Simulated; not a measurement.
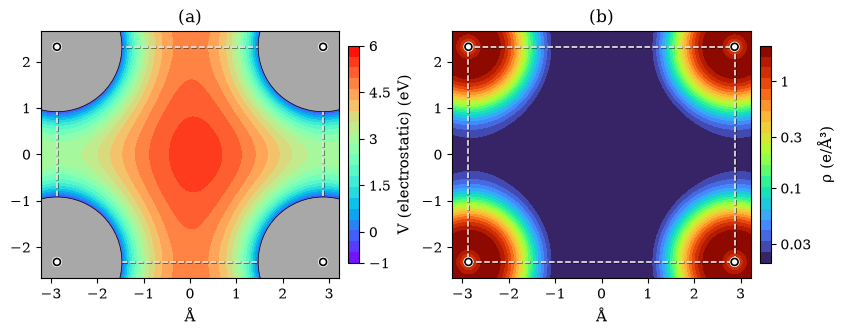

Figure 1: Rb. (a) electrostatic potential energy of an electron; (b) valence pseudo-density on the (001) plane of the conventional cell. Circles mark the nuclei in the plane (Rb). Grey discs cover the atomic cores in the potential map.

Space group Pnma.

The calculation used an electronic-structure code, DFT PBE, plane waves, PAW.

The density is the valence pseudo-density of a PAW calculation; it isn't the true density close to the nuclei.

```
Rb
1.0
     5.74000    0.00000    0.00000
     0.00000    4.64000    0.00000
     0.00000    0.00000   12.38000
Rb
4
Cartesian
  0.2698 1.1600 11.0553
  2.6002 3.4800 4.8653
  3.1398 1.1600 7.5147
  5.4702 3.4800 1.3247
```

> Interpret the plot.

- The plane passes through Rb nuclei.
- Between the atoms the lowest density in this plane is 0.01 e/Å³.
- Outside the cores the potential energy rises away from the atoms and is highest about 3.6 Å from the nearest atoms; its zero is arbitrary.

Run time: the run behind this (4 atoms in its input) took 14 s of wall time on one thread (processor not recorded). The program was a development build.
